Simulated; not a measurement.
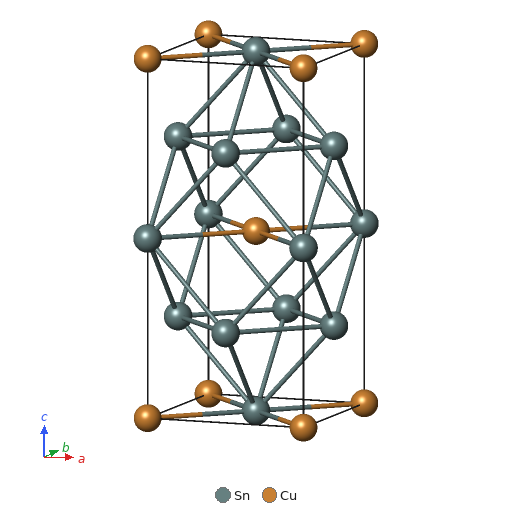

System: CuSn₃, space group I4/mmm (No. 139). The picture shows the conventional cell.

The given structure:
```cif
data_structure
_symmetry_space_group_name_H-M 'P 1'
_symmetry_Int_Tables_number 1
_cell_length_a 5.8102
_cell_length_b 5.8102
_cell_length_c 5.8102
_cell_angle_alpha 134.649
_cell_angle_beta 134.649
_cell_angle_gamma 66.077
_cell_volume 97.75
loop_
_atom_site_label
_atom_site_type_symbol
_atom_site_fract_x
_atom_site_fract_y
_atom_site_fract_z
_atom_site_occupancy
Sn1 Sn 0.50000 0.50000 0.00000 1
Sn2 Sn 0.25000 0.75000 0.50000 1
Sn3 Sn 0.75000 0.25000 0.50000 1
Cu1 Cu 0.00000 0.00000 0.00000 1
```

Method: all-electron LAPW DFT, no spin polarisation; energies at scaled volumes of the given cell, shape and fractions fixed, counted from the fit's minimum, third-order Birch-Murnaghan fit. Level: r2SCAN.

k mesh 8×8×8; occupations Fermi–Dirac; smearing width 0.05 eV; potentials all electron LAPW, scalar relativistic; program settings basis error eV/atom 0.002.

Predict the energy and pressure against volume. The volume takes the values 22.97, 23.46, 23.95, 24.44, 24.93, 25.41, 25.90 Å³/atom.

A third-order Birch–Murnaghan fit gives V0 = 23.21 Å³/atom, B0 = 58.3 GPa and B′ = 4.5. The energy is 0.48 meV/atom at volume 22.97 Å³/atom and 46.28 meV/atom at 25.90 Å³/atom; the lowest computed point is at volume 23.46 Å³/atom (0.46 meV/atom). The pressure falls from 0.64 GPa at volume 22.97 Å³/atom to −4.98 GPa at 25.90 Å³/atom, and changes sign near 23.23 Å³/atom.

| volume (Å³/atom) | energy (meV/atom) | pressure (GPa) |
| --- | --- | --- |
| 22.97 | 0.48 | 0.64 |
| 23.46 | 0.46 | −0.59 |
| 23.95 | 3.99 | −1.68 |
| 24.44 | 10.65 | −2.66 |
| 24.93 | 20.14 | −3.52 |
| 25.41 | 32.09 | −4.30 |
| 25.90 | 46.28 | −4.98 |

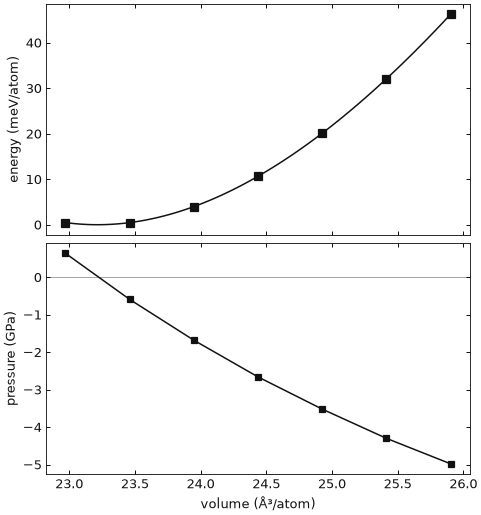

Keep in mind: shape and atomic fractions are frozen while scaling, which makes layered, chain and framework solids too stiff.

Run time: the r2SCAN equation of state behind this (4 atoms in its input) needed 3.3 min of wall time on 2 threads of Arm Neoverse V2. The host was shared, so the time is rough. The program was a development build.
